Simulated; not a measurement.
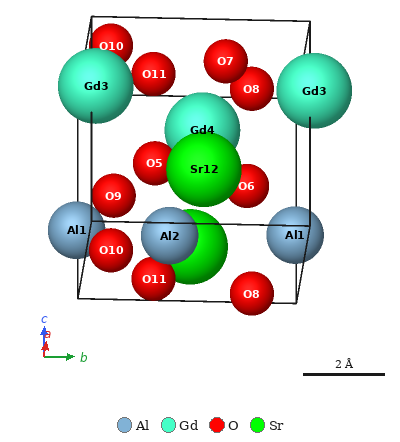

Figure 1. The structure as given in the input (spheres-only view of the cell of the calculation, seen at an oblique angle; atoms are numbered from 1 in the order of the input). An atom can appear more than once, as a periodic image.

## Run report: SrGd2Al2O7, molecular dynamics (part 1 of 5)

The run: molecular dynamics of SrGd2Al2O7 (disordered cell, 12 atoms in the cell). Method and program: DFT PBE, scalar-relativistic, plane waves, PAW, spin-polarised.

The structure derives from a Materials Project entry. It belongs to a series of runs on one base structure; here: quench, thermostat set-point from 3794 to 300 K. Figures and captions count atoms from 1; the log counts them from 0 in places.

**Log**
```
Warning: md: disabling space-group detection — thermal motion breaks the input geometry's symmetry, so no spatial operation reduces the k-mesh or symmetrises the density; time reversal is kept, so that k and −k are solved as one point where they differ and the mesh holds both, and exact exchange and, on two spinor components, a DFT+U term hold to it where the run has them: on two components no moment then forms, and a state that bears one, which a typed moment (crystal.atoms[].spin; refused beside efield: under a hybrid functional) reaches, can lie lower, under hf by electronvolts; crystal.symmetry.detect: false (a key that needs symmetry detection or time reversal refuses this as the deck is read) with time_reversal: false beside it drops time reversal too
Warning: scf.convergence.dr2_threshold = 1e-6 eV is looser than this run's default, which is 1e-7 eV or tighter. The error in the forces grows as the threshold's square root, so leave the key out unless less accurate forces are enough
Warning: output.stress: scf.convergence.dr2_threshold = 1e-6 eV is looser than the 1.2e-9 eV advised for a printed stress (1e-10 eV for each atom of the cell: 12). What an SCF threshold leaves in a stress goes as its square root, and in the free energy as the threshold itself, and one threshold admits the most on a small cell: of the crystals measured, under no hybrid functional and no lock of the moments, on runs that ended without the residual-converged pass, on stresses that held no estimate of that error, the worst erred by over 100 MPa in a component at 1e-7 eV an atom and by under 5 at 1e-10. Set scf.convergence.dr2_threshold to 1.2e-9 eV or tighter. The threshold is an SCF's pass mark: one that does not reach it within its budget of iterations ends unconverged, or closes short of it on a stop that the run arms, and scf.convergence.dr2_threshold's page says what that costs each kind of run
Gd: projections on atomic orbitals take those of the free atom [Kr 4d10] 4f7 5s2 5p6 5d1 6s2, of charge +0.00 (hamiltonian.pseudopotentials.projection_atoms); the dataset's partial waves leave at most 2.5e-4 of an orbital's norm unspanned inside its sphere
Engine: dft, aarch64-unknown-linux-gnu
Pseudopotentials: kind: paw
Pseudopotential: Al, paw, valence charge 3, recommended cutoff 420 eV (normal), Al.paw
Pseudopotential: Gd, paw, valence charge 18, recommended cutoff 420 eV (normal), Gd.paw
Pseudopotential: O, paw, valence charge 6, recommended cutoff 420 eV (normal), O.paw
Pseudopotential: Sr, paw, valence charge 10, recommended cutoff 420 eV (normal), Sr.paw
Functional definition: PBE
  parameter kappa = 0.804
  parameter beta = 0.06672455060314922
  exchange = pbe_x(kappa = kappa, mu = beta*pi^2/3)
  correlation = pbe_c(beta = beta)
Crystal: 12 atoms, lattice volume = 159.760 Å³
Basis set: ecut = 420 eV, 3119 PW (Γ), exchange–correlation on 80×80×80 points (8 copies of the dense FFT grid, shifted against one another)
Bands: 67, of which v1, the nominal top of the filled ones, is band 47 counted from 1 (46 counted from 0)
Symmetry: 1 space group operations
k-points: 1
Non-local potential: Al, projectors of the file, l = 0: 2, l = 1: 2, l = 2: 1
Non-local potential: Gd, projectors of the file, l = 0: 3, l = 1: 2, l = 2: 2, l = 3: 3
Non-local potential: O, projectors of the file, l = 0: 2, l = 1: 2, l = 2: 1
Non-local potential: Sr, projectors of the file, l = 0: 3, l = 1: 2, l = 2: 2
PAW form: soft (Blöchl's): semilocal exchange-correlation on the pseudo side does not see the compensation charge
PAW one-centre angular grid: Al, 110 points (default); XC on 64 Gauss nodes
PAW one-centre angular grid: Gd, 590 points (default); XC on 64 Gauss nodes
PAW one-centre angular grid: O, 110 points (default); XC on 64 Gauss nodes
PAW one-centre angular grid: Sr, 110 points (default); XC on 64 Gauss nodes
Initial density: superposition of atomic densities (chi_scale 0.1, normalization cell, long waves kept (reshape's long-wave potential 0.09 eV rms))
Starting moments: Σ|m| = 14.94 μB on 2 of 12 sites
Initial wavefunctions: pseudopotential atomic-orbital guess
Functional: x = pbe(κ = 0.804, μ = 0.2195149727645171), c = pbe(β = 0.06672455060314922)
SCF iter   1: F=—  HF=-27280.608040 eV  |F-HF|=—  |Δ(HF+E_count)|=         —  Δρ=4.84e-1 (↑1.98e-1 ↓4.84e-1)  dr2=8.91e2  dr2_m=4.27e1  M=2.370 μB ∫|m|=3.024 μB  β_m=0.03  ethr=3.10e-3  ⟨swp⟩=7.5  Hψ=657  notcnv=0
Mixer restart at iter 1: flushing history
preconditioner: auto → Resta (q_TF=auto, 2.497 Å⁻¹)  ε∞=5.9  [insulator: Δε(μ)=0.104 eV  Ē_g=12.430 eV  σ=0.100 eV  W_gap=0.52  n_scr=32 (ndim 8)  ℏωp=27.6 eV  f_vac=0.000  D(μ)=12.15/eV (n_scr^D=146)  ε∞_Penn≈5.9]
spin=Collinear: Resta preconditioning applied to the charge; magnetization (m = ρ↑ − ρ↓) channel mixes plain (no charge-response kernel on spin).
SCF iter   2: F=—  HF=-27265.284088 eV  |F-HF|=—  |Δ(HF+E_count)|=    1.53e1  Δρ=1.55e-1 (↑1.55e-1 ↓1.33e-1)  dr2=2.34e1  dr2_m=2.81e1  M=14.000 μB ∫|m|=14.018 μB  β_m=1.00  ethr=3.10e-3  ⟨swp⟩=4.0  Hψ=277  notcnv=0  defer=29
SCF iter   3: F=—  HF=-27263.009349 eV  |F-HF|=—  |Δ(HF+E_count)|=    2.27e0  Δρ=2.53e-1 (↑6.98e-2 ↓2.53e-1)  dr2=1.92e2  dr2_m=1.73e1  M=10.148 μB ∫|m|=10.472 μB  β_m=0.04  ethr=3.10e-3  ⟨swp⟩=3.0  Hψ=284  notcnv=0  defer=21
Mixer restart at iter 3: flushing history
SCF iter   4: F=—  HF=-27261.083512 eV  |F-HF|=—  |Δ(HF+E_count)|=    1.93e0  Δρ=5.15e-2 (↑5.15e-2 ↓4.42e-2)  dr2=1.08e1  dr2_m=2.17e0  M=14.000 μB ∫|m|=14.007 μB  β_m=0.26  ethr=3.10e-3  ⟨swp⟩=4.0  Hψ=260  notcnv=0  defer=21
Mixer restart at iter 4: flushing history
SCF iter   5: F=—  HF=-27261.087366 eV  |F-HF|=—  |Δ(HF+E_count)|=   3.85e-3  Δρ=4.31e-2 (↑4.31e-2 ↓3.92e-2)  dr2=7.66e0  dr2_m=1.61e0  M=14.000 μB ∫|m|=14.013 μB  β_m=0.43  ethr=3.10e-3  ⟨swp⟩=1.5  Hψ=171  notcnv=0  defer=21
Mixer restart at iter 5: flushing history
SCF iter   6: F=—  HF=-27261.355333 eV  |F-HF|=—  |Δ(HF+E_count)|=   2.68e-1  Δρ=3.17e-2 (↑3.17e-2 ↓3.07e-2)  dr2=5.51e0  dr2_m=7.64e-1  M=14.000 μB ∫|m|=14.018 μB  β_m=0.72  ethr=3.10e-3  ⟨swp⟩=1.5  Hψ=128  notcnv=0  defer=21
Mixer restart at iter 6: flushing history
SCF iter   7: F=—  HF=-27262.300779 eV  |F-HF|=—  |Δ(HF+E_count)|=   9.45e-1  Δρ=2.03e-2 (↑2.03e-2 ↓2.00e-2)  dr2=3.53e0  dr2_m=1.43e-1  M=14.000 μB ∫|m|=14.021 μB  β_m=0.91  ethr=3.10e-3  ⟨swp⟩=2.0  Hψ=130  notcnv=0  defer=21
Mixer restart at iter 7: flushing history
SCF iter   8: F=—  HF=-27263.723671 eV  |F-HF|=—  |Δ(HF+E_count)|=    1.42e0  Δρ=1.46e-2 (↑1.46e-2 ↓1.38e-2)  dr2=2.07e0  dr2_m=1.74e-2  M=14.000 μB ∫|m|=14.023 μB  β_m=0.30  ethr=3.10e-3  ⟨swp⟩=2.0  Hψ=150  notcnv=0  defer=21
Mixer restart at iter 8: flushing history
spin-set hold released at iteration 8 (site moments contracting): the magnetisation degrees of freedom join the quasi-Newton model from the next iteration; the mixer history was flushed
SCF iter   9: F=—  HF=-27264.880711 eV  |F-HF|=—  |Δ(HF+E_count)|=    1.16e0  Δρ=1.12e-2 (↑1.12e-2 ↓1.10e-2)  dr2=1.19e0  dr2_m=1.29e-2  M=14.000 μB ∫|m|=14.026 μB  β_m=0.65  ethr=2.21e-3  ⟨swp⟩=2.0  Hψ=129  notcnv=0  defer=21
SCF iter  10: F=—  HF=-27266.066218 eV  |F-HF|=—  |Δ(HF+E_count)|=    1.19e0  Δρ=2.91e-3 (↑2.91e-3 ↓2.65e-3)  dr2=5.51e-2  dr2_m=7.10e-4  M=14.000 μB ∫|m|=14.039 μB  β_m=0.82  ethr=1.27e-3  ⟨swp⟩=4.0  Hψ=246  notcnv=0  defer=20
SCF iter  11: F=—  HF=-27266.078915 eV  |F-HF|=—  |Δ(HF+E_count)|=   1.27e-2  Δρ=1.37e-3 (↑1.37e-3 ↓1.30e-3)  dr2=1.20e-2  dr2_m=5.43e-5  M=14.000 μB ∫|m|=14.037 μB  β_m=0.79  ethr=5.86e-5  ⟨swp⟩=2.5  Hψ=225  notcnv=0  defer=20
SCF iter  12: F=—  HF=-27266.081353 eV  |F-HF|=—  |Δ(HF+E_count)|=   2.44e-3  Δρ=9.07e-4 (↑8.33e-4 ↓9.07e-4)  dr2=5.78e-3  dr2_m=2.64e-5  M=14.000 μB ∫|m|=14.040 μB  β_m=0.68  ethr=1.28e-5  ⟨swp⟩=2.0  Hψ=223  notcnv=0  defer=20
SCF iter  13: F=—  HF=-27266.080883 eV  |F-HF|=—  |Δ(HF+E_count)|=   4.70e-4  Δρ=3.94e-4 (↑3.88e-4 ↓3.94e-4)  dr2=1.29e-3  dr2_m=2.65e-6  M=14.000 μB ∫|m|=14.038 μB  β_m=0.84  ethr=6.15e-6  ⟨swp⟩=2.5  Hψ=197  notcnv=0  defer=20
SCF iter  14: F=—  HF=-27266.081495 eV  |F-HF|=—  |Δ(HF+E_count)|=   6.12e-4  Δρ=3.46e-4 (↑3.46e-4 ↓3.39e-4)  dr2=6.83e-4  dr2_m=3.42e-6  M=14.000 μB ∫|m|=14.038 μB  β_m=0.67  ethr=1.37e-6  ⟨swp⟩=2.0  Hψ=211  notcnv=0  defer=20
SCF iter  15: F=—  HF=-27266.081457 eV  |F-HF|=—  |Δ(HF+E_count)|=   3.80e-5  Δρ=5.59e-5 (↑5.59e-5 ↓4.82e-5)  dr2=1.91e-5  dr2_m=2.82e-7  M=14.000 μB ∫|m|=14.038 μB  β_m=0.83  ethr=7.27e-7  ⟨swp⟩=2.0  Hψ=181  notcnv=0  defer=20
SCF iter  16: F=—  HF=-27266.081478 eV  |F-HF|=—  |Δ(HF+E_count)|=   2.11e-5  Δρ=4.81e-5 (↑4.07e-5 ↓4.81e-5)  dr2=1.18e-5  dr2_m=1.41e-7  M=14.000 μB ∫|m|=14.038 μB  β_m=0.70  ethr=2.03e-8  ⟨swp⟩=2.0  Hψ=208  notcnv=0  defer=20
SCF iter  17: F=—  HF=-27266.081477 eV  |F-HF|=—  |Δ(HF+E_count)|=   1.09e-6  Δρ=1.30e-5 (↑1.23e-5 ↓1.30e-5)  dr2=1.39e-6  dr2_m=1.15e-8  M=14.000 μB ∫|m|=14.038 μB  β_m=0.77  ethr=1.26e-8  ⟨swp⟩=2.0  Hψ=206  notcnv=0  defer=20
SCF iter  18: F=-27266.081478 eV  HF=-27266.081478 eV  |F-HF|=1.81e-8  |Δ(HF+E_count)|=   5.60e-7  Δρ=6.19e-6 (↑6.19e-6 ↓6.15e-6)  dr2=3.09e-7  dr2_m=1.28e-9  M=14.000 μB ∫|m|=14.038 μB  ethr=1.06e-9  ⟨swp⟩=14.0  Hψ=759  notcnv=0
SCF 1 converged in 18 iterations: F = -27266.081478 eV  dr2 = 3.09e-7
  greatest PAW one-centre occupation: 1.000 electrons in one spin orbital (limit 2), on the Gd atom at site 3 (counted from 0), in its partial waves of l = 0
md step     0: t =     0.00 fs  T =  3477.8 K (target 3794.0 K)  F+E_penalty+E_count = -27266.08147751 eV  E_kin = 5.394537 eV  P_inst = 23.3353 GPa  (18 SCF iters)
Initial density: handed on by an earlier stage of this run
Starting moments: Σ|m| = 14.94 μB on 2 of 12 sites; this step starts from the density that it was given
Initial wavefunctions: those handed on with the density
iter 1 solved again at ethr=5.50e-5 eV; its pass at ethr=3.10e-3 eV (dr2=5.17e-2 eV) is discarded
SCF iter   1: F=—  HF=-27266.093237 eV  |F-HF|=—  |Δ(HF+E_count)|=         —  Δρ=5.58e-3 (↑5.06e-3 ↓5.58e-3)  dr2=5.42e-2  dr2_m=2.55e-2  M=14.000 μB ∫|m|=14.039 μB  β_m=0.30  ethr=5.50e-5  ⟨swp⟩=2.0  Hψ=601  notcnv=0
preconditioner: auto → Resta (q_TF=auto, 2.497 Å⁻¹)  ε∞=5.5  [insulator: Δε(μ)=1.702 eV  Ē_g=12.959 eV  σ=0.100 eV  W_gap=1.00  n_scr=32 (ndim 8)  ℏωp=27.6 eV  f_vac=0.055  D(μ)=0.00/eV (n_scr^D=0)  ε∞_Penn≈5.5]
spin=Collinear: Resta preconditioning applied to the charge; magnetization (m = ρ↑ − ρ↓) channel mixes plain (no charge-response kernel on spin).
SCF iter   2: F=—  HF=-27266.091980 eV  |F-HF|=—  |Δ(HF+E_count)|=   1.26e-3  Δρ=3.99e-3 (↑3.67e-3 ↓3.99e-3)  dr2=2.69e-2  dr2_m=1.34e-2  M=14.000 μB ∫|m|=14.039 μB  β_m=0.64  ethr=5.50e-5  ⟨swp⟩=1.5  Hψ=141  notcnv=0
SCF iter   3: F=—  HF=-27266.093554 eV  |F-HF|=—  |Δ(HF+E_count)|=   1.57e-3  Δρ=9.92e-4 (↑9.92e-4 ↓9.70e-4)  dr2=5.45e-3  dr2_m=1.86e-4  M=14.000 μB ∫|m|=14.040 μB  β_m=0.55  ethr=2.86e-5  ⟨swp⟩=2.0  Hψ=243  notcnv=0
SCF iter   4: F=—  HF=-27266.091969 eV  |F-HF|=—  |Δ(HF+E_count)|=   1.58e-3  Δρ=2.51e-4 (↑2.21e-4 ↓2.51e-4)  dr2=3.79e-4  dr2_m=9.01e-6  M=14.000 μB ∫|m|=14.040 μB  β_m=0.70  ethr=5.80e-6  ⟨swp⟩=2.0  Hψ=242  notcnv=0
SCF iter   5: F=—  HF=-27266.091994 eV  |F-HF|=—  |Δ(HF+E_count)|=   2.50e-5  Δρ=1.28e-4 (↑1.28e-4 ↓1.24e-4)  dr2=1.10e-4  dr2_m=1.11e-6  M=14.000 μB ∫|m|=14.040 μB  β_m=0.67  ethr=4.03e-7  ⟨swp⟩=2.5  Hψ=227  notcnv=0
SCF iter   6: F=—  HF=-27266.091982 eV  |F-HF|=—  |Δ(HF+E_count)|=   1.23e-5  Δρ=4.06e-5 (↑4.06e-5 ↓3.91e-5)  dr2=1.17e-5  dr2_m=3.02e-7  M=14.000 μB ∫|m|=14.040 μB  β_m=0.77  ethr=1.17e-7  ⟨swp⟩=2.0  Hψ=181  notcnv=0
SCF iter   7: F=—  HF=-27266.091985 eV  |F-HF|=—  |Δ(HF+E_count)|=   2.48e-6  Δρ=2.47e-5 (↑2.37e-5 ↓2.47e-5)  dr2=4.21e-6  dr2_m=6.70e-8  M=14.000 μB ∫|m|=14.040 μB  β_m=0.80  ethr=1.24e-8  ⟨swp⟩=2.0  Hψ=189  notcnv=0
SCF iter   8: F=—  HF=-27266.091986 eV  |F-HF|=—  |Δ(HF+E_count)|=   9.73e-7  Δρ=1.80e-5 (↑1.63e-5 ↓1.80e-5)  dr2=1.79e-6  dr2_m=9.18e-9  M=14.000 μB ∫|m|=14.040 μB  β_m=0.69  ethr=4.48e-9  ⟨swp⟩=2.0  Hψ=216  notcnv=0
SCF iter   9: F=-27266.091985 eV  HF=-27266.091985 eV  |F-HF|=1.93e-8  |Δ(HF+E_count)|=   1.65e-7  Δρ=4.70e-6 (↑4.70e-6 ↓4.56e-6)  dr2=1.70e-7  dr2_m=5.66e-10  M=14.000 μB ∫|m|=14.040 μB  ethr=1.06e-9  ⟨swp⟩=9.5  Hψ=582  notcnv=0
SCF 2 converged in 9 iterations: F = -27266.091985 eV  dr2 = 1.70e-7
[... from here on the iterations of each SCF are left out, up to the last one ...]
md step     1: t =     2.00 fs  T =  3735.7 K (target 3786.7 K)  F+E_penalty+E_count = -27266.09198544 eV  E_kin = 5.794530 eV  P_inst = 23.3867 GPa  (9 SCF iters)
[... from here on the SCF iterations and repeated set-up lines of each step are left out, up to the last step ...]
SCF 3 converged in 9 iterations: F = -27266.061522 eV  dr2 = 2.55e-7
md step     2: t =     4.00 fs  T =  3447.7 K (target 3772.2 K)  F+E_penalty+E_count = -27266.06152175 eV  E_kin = 5.347761 eV  P_inst = 22.8590 GPa  (9 SCF iters)
SCF 4 converged in 8 iterations: F = -27266.029259 eV  dr2 = 5.64e-7
md step     3: t =     6.00 fs  T =  2683.3 K (target 3757.6 K)  F+E_penalty+E_count = -27266.02925859 eV  E_kin = 4.162123 eV  P_inst = 21.7472 GPa  (8 SCF iters)
SCF 5 converged in 8 iterations: F = -27266.049284 eV  dr2 = 2.57e-7
md step     4: t =     8.00 fs  T =  3451.7 K (target 3743.0 K)  F+E_penalty+E_count = -27266.04928369 eV  E_kin = 5.353981 eV  P_inst = 22.0249 GPa  (8 SCF iters)
SCF 6 converged in 8 iterations: F = -27266.019709 eV  dr2 = 5.83e-7
md step     5: t =    10.00 fs  T =  3632.1 K (target 3728.5 K)  F+E_penalty+E_count = -27266.01970908 eV  E_kin = 5.633812 eV  P_inst = 21.8205 GPa  (8 SCF iters)
SCF 7 converged in 9 iterations: F = -27265.957196 eV  dr2 = 1.56e-7
md step     6: t =    12.00 fs  T =  3743.7 K (target 3713.9 K)  F+E_penalty+E_count = -27265.95719612 eV  E_kin = 5.806997 eV  P_inst = 21.7083 GPa  (9 SCF iters)
SCF 8 converged in 8 iterations: F = -27265.852294 eV  dr2 = 5.71e-7
md step     7: t =    14.00 fs  T =  3576.7 K (target 3699.4 K)  F+E_penalty+E_count = -27265.85229420 eV  E_kin = 5.547911 eV  P_inst = 21.5533 GPa  (8 SCF iters)
SCF 9 converged in 8 iterations: F = -27265.772628 eV  dr2 = 3.45e-7
md step     8: t =    16.00 fs  T =  3858.3 K (target 3684.8 K)  F+E_penalty+E_count = -27265.77262753 eV  E_kin = 5.984746 eV  P_inst = 21.8530 GPa  (8 SCF iters)
SCF 10 converged in 8 iterations: F = -27265.703584 eV  dr2 = 6.36e-7
md step     9: t =    18.00 fs  T =  4363.7 K (target 3670.3 K)  F+E_penalty+E_count = -27265.70358371 eV  E_kin = 6.768658 eV  P_inst = 22.5250 GPa  (8 SCF iters)
SCF 11 converged in 9 iterations: F = -27265.471579 eV  dr2 = 1.37e-7
md step    10: t =    20.00 fs  T =  3626.3 K (target 3655.7 K)  F+E_penalty+E_count = -27265.47157889 eV  E_kin = 5.624785 eV  P_inst = 22.5543 GPa  (9 SCF iters)
SCF 12 converged in 9 iterations: F = -27265.304256 eV  dr2 = 1.55e-7
md step    11: t =    22.00 fs  T =  3304.5 K (target 3641.1 K)  F+E_penalty+E_count = -27265.30425584 eV  E_kin = 5.125604 eV  P_inst = 22.9353 GPa  (9 SCF iters)
SCF 13 converged in 9 iterations: F = -27265.405659 eV  dr2 = 1.63e-7
md step    12: t =    24.00 fs  T =  3805.9 K (target 3626.6 K)  F+E_penalty+E_count = -27265.40565912 eV  E_kin = 5.903386 eV  P_inst = 23.4994 GPa  (9 SCF iters)
SCF 14 converged in 8 iterations: F = -27265.794739 eV  dr2 = 6.27e-7
md step    13: t =    26.00 fs  T =  3534.4 K (target 3612.0 K)  F+E_penalty+E_count = -27265.79473903 eV  E_kin = 5.482316 eV  P_inst = 22.5828 GPa  (8 SCF iters)
SCF 15 converged in 8 iterations: F = -27266.243430 eV  dr2 = 4.32e-7
md step    14: t =    28.00 fs  T =  3995.6 K (target 3597.5 K)  F+E_penalty+E_count = -27266.24343045 eV  E_kin = 6.197671 eV  P_inst = 22.1805 GPa  (8 SCF iters)
SCF 16 converged in 8 iterations: F = -27266.518109 eV  dr2 = 8.96e-7
md step    15: t =    30.00 fs  T =  3642.3 K (target 3582.9 K)  F+E_penalty+E_count = -27266.51810931 eV  E_kin = 5.649696 eV  P_inst = 21.2192 GPa  (8 SCF iters)
SCF 17 converged in 9 iterations: F = -27266.728508 eV  dr2 = 1.06e-7
md step    16: t =    32.00 fs  T =  4727.1 K (target 3568.3 K)  F+E_penalty+E_count = -27266.72850752 eV  E_kin = 7.332270 eV  P_inst = 21.8564 GPa  (9 SCF iters)
SCF 18 converged in 9 iterations: F = -27266.836196 eV  dr2 = 1.49e-7
md step    17: t =    34.00 fs  T =  5105.7 K (target 3553.8 K)  F+E_penalty+E_count = -27266.83619595 eV  E_kin = 7.919519 eV  P_inst = 21.8540 GPa  (9 SCF iters)
SCF 19 converged in 8 iterations: F = -27266.670439 eV  dr2 = 9.17e-7
md step    18: t =    36.00 fs  T =  5131.7 K (target 3539.2 K)  F+E_penalty+E_count = -27266.67043916 eV  E_kin = 7.959877 eV  P_inst = 21.8975 GPa  (8 SCF iters)
SCF 20 converged in 8 iterations: F = -27266.260812 eV  dr2 = 7.01e-7
md step    19: t =    38.00 fs  T =  4474.4 K (target 3524.7 K)  F+E_penalty+E_count = -27266.26081150 eV  E_kin = 6.940273 eV  P_inst = 21.3311 GPa  (8 SCF iters)
SCF 21 converged in 8 iterations: F = -27265.941387 eV  dr2 = 4.37e-7
md step    20: t =    40.00 fs  T =  3871.3 K (target 3510.1 K)  F+E_penalty+E_count = -27265.94138687 eV  E_kin = 6.004920 eV  P_inst = 20.2769 GPa  (8 SCF iters)
SCF 22 converged in 8 iterations: F = -27265.623125 eV  dr2 = 7.10e-7
md step    21: t =    42.00 fs  T =  3851.1 K (target 3495.6 K)  F+E_penalty+E_count = -27265.62312486 eV  E_kin = 5.973550 eV  P_inst = 19.7168 GPa  (8 SCF iters)
SCF 23 converged in 9 iterations: F = -27265.198099 eV  dr2 = 1.41e-7
md step    22: t =    44.00 fs  T =  3232.0 K (target 3481.0 K)  F+E_penalty+E_count = -27265.19809876 eV  E_kin = 5.013252 eV  P_inst = 18.8791 GPa  (9 SCF iters)
SCF 24 converged in 9 iterations: F = -27264.790748 eV  dr2 = 1.14e-7
md step    23: t =    46.00 fs  T =  3046.4 K (target 3466.4 K)  F+E_penalty+E_count = -27264.79074776 eV  E_kin = 4.725375 eV  P_inst = 18.8424 GPa  (9 SCF iters)
SCF 25 converged in 9 iterations: F = -27264.462591 eV  dr2 = 2.02e-7
md step    24: t =    48.00 fs  T =  3451.2 K (target 3451.9 K)  F+E_penalty+E_count = -27264.46259133 eV  E_kin = 5.353219 eV  P_inst = 19.4053 GPa  (9 SCF iters)
SCF 26 converged in 9 iterations: F = -27264.270674 eV  dr2 = 2.96e-7
md step    25: t =    50.00 fs  T =  4282.4 K (target 3437.3 K)  F+E_penalty+E_count = -27264.27067419 eV  E_kin = 6.642545 eV  P_inst = 20.2921 GPa  (9 SCF iters)
SCF 27 converged in 9 iterations: F = -27264.243295 eV  dr2 = 2.51e-7
```

Time and hardware: a run of the PBE dynamics calculation behind this (12 atoms in its input) took 7.7 min of wall time on 8 threads of AMD EPYC 7R43 (Zen 3), with a peak memory of 0.5 GiB. The command was `dft run input.yaml --threads 8 --pin off --max-ram 14336MiB --backend cpu --events-out ev --progress --plain --runs-dir out`. The host was shared, and the program was a development build.
